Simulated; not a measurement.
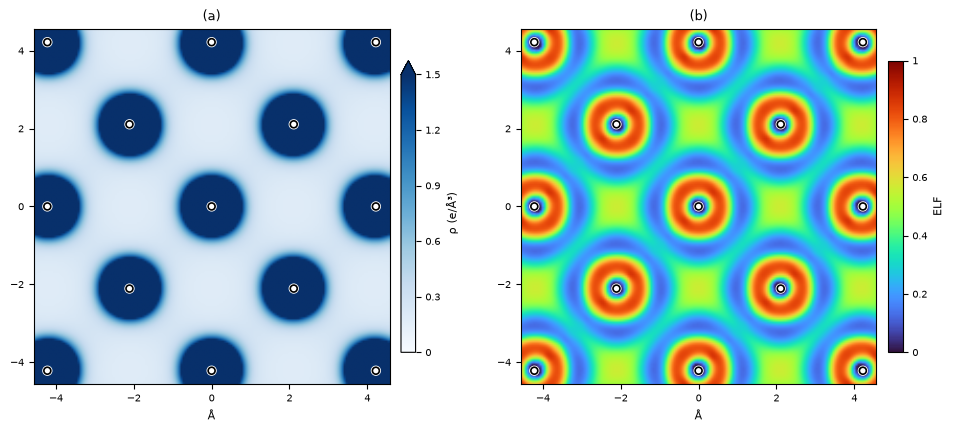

*Ta. (a) valence charge density (pseudo); (b) electron localisation function on the (010) plane of the conventional cell. Circles mark the nuclei in the plane (Ta).*

Space group Fm-3m.

The calculation used Kohn-Sham DFT of a periodic cell, revPBE with D4, spin-orbit coupling, PseudoDojo standard.

In a pseudopotential calculation such maps are meaningful between the atoms, not at the nuclei.

Input file:

```
crystal:
  lattice:
    - [0.0, 2.11, 2.11]
    - [2.11, 0.0, 2.11]
    - [2.11, 2.11, 0.0]
  atoms:
    - { symbol: Ta, position: [0.0, 0.0, 0.0] }
hamiltonian:
  xc: revpbe
  pseudopotentials: { kind: nc_fr, accuracy: standard }
  dispersion: d4
magnetization:
  noncollinear: true
  spin_orbit: true
kpoints:
  mp_grid: { grid: [11, 11, 11] }
scf:
  occupations: { method: methfessel_paxton, width: 0.1 }
output:
  forces: true
  stress: true
  eigenvalues: true
  write_density: true
  write_potential: true
  elf: true
  volumetric_format: npy
```

Command:

```sh
dft run input.yaml --threads 1 --pin off --max-ram 2560MiB --backend cpu --events-out ev --progress --plain --runs-dir out
```

Below, planes, directions and counts refer to the conventional cell (a = 4.22 Å, b = 4.22 Å, c = 4.22 Å, α = 90.00°, β = 90.00°, γ = 90.00°).

What does the map show?

Atoms in the plane: Ta. Ta–Ta (2.98 Å): ρ is about 0.27 e/Å³ halfway; the ELF is about 0.30 at the midpoint (no localised pair shows between them). Between the atoms the lowest density in this plane is 0.18 e/Å³. The features right at Ta lie inside the core regions, where the map follows smoothed inner orbitals and isn't to be read closely.

Does the calculation make it a metal, or give it a gap?

It is gapless in this calculation (a metal or semimetal).

Timing: the run behind this took 12 s of wall time on one thread of Arm Neoverse V1, with a peak memory of 0.35 GiB. The host was shared, so the time is rough. The program was a development build.
